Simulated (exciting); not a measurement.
Two BSE runs for the Ba L₃ edge of BaO, space group Fm-3m. Run A: exciting, all-electron LAPW+lo, LDA, exchange and screened direct term (singlet BSE), 4×4×4 shifted k points, 29 conduction bands, |G+q| up to 3 bohr⁻¹ (2 in the exchange term), full RPA screening with nempty = 50, Lorentzian half width 1.66 eV. Run B differs in one setting: k mesh, kernel cutoff, basis, band set, screening or width.

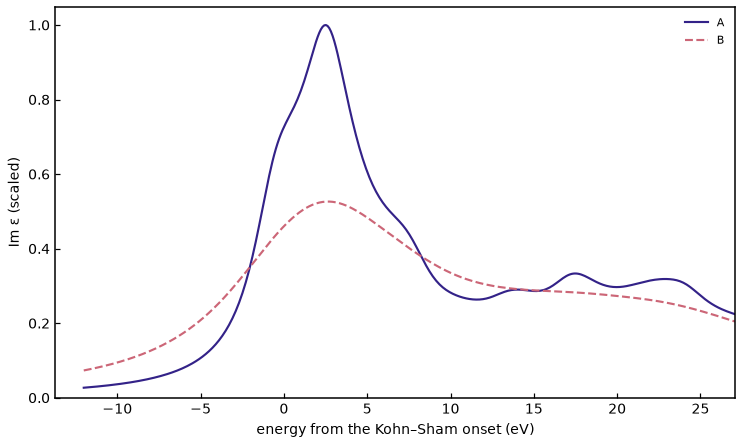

Energy from the Kohn–Sham onset, core level to the lowest empty state found on the meshes used; one zero for both, scaled to A's maximum.

The database entry behind the starting cell differs from later determinations by our own check (about 0.7 % short), so it need not match the best structure at ambient conditions.

Which is the likeliest?

The half width (eV) from 1.66 to 4.98. The spectrum differs from run A by 33 % r.m.s. The highest maximum lies at 2.6 eV (0.53), against 2.5 eV (1.00). Only the width of each line changes; the area stays. A table step wider than the lines misses their tops. Other settings could leave a like mark; this is the change that was made.

Wall times in the study that this comes from, which may hold more runs than are used here (exciting, LDA, LAPW, BaO, 2 atoms, k-mesh 4×4×4), on shared hosts:

| run | empty bands | hardware | runs | wall time |
| --- | --- | --- | --- | --- |
| SCF | – | 2 MPI ranks of Arm Neoverse V1 | 2 | 16 to 21 s each |
| core-level BSE | 29 | 2 MPI ranks of Arm Neoverse V1 | 1 | 24 min |
| core-level BSE, from stored matrix elements | 29 | 2 threads of Arm Neoverse V1 | 1 | 5.9 min |

Each time is that of one step. Some steps read the files of earlier runs, which need not all be listed here.

[Hosts, paths, dates, database ids (printed as entryN), source tags and the programs' standing remarks are cut or masked in the printed files.]
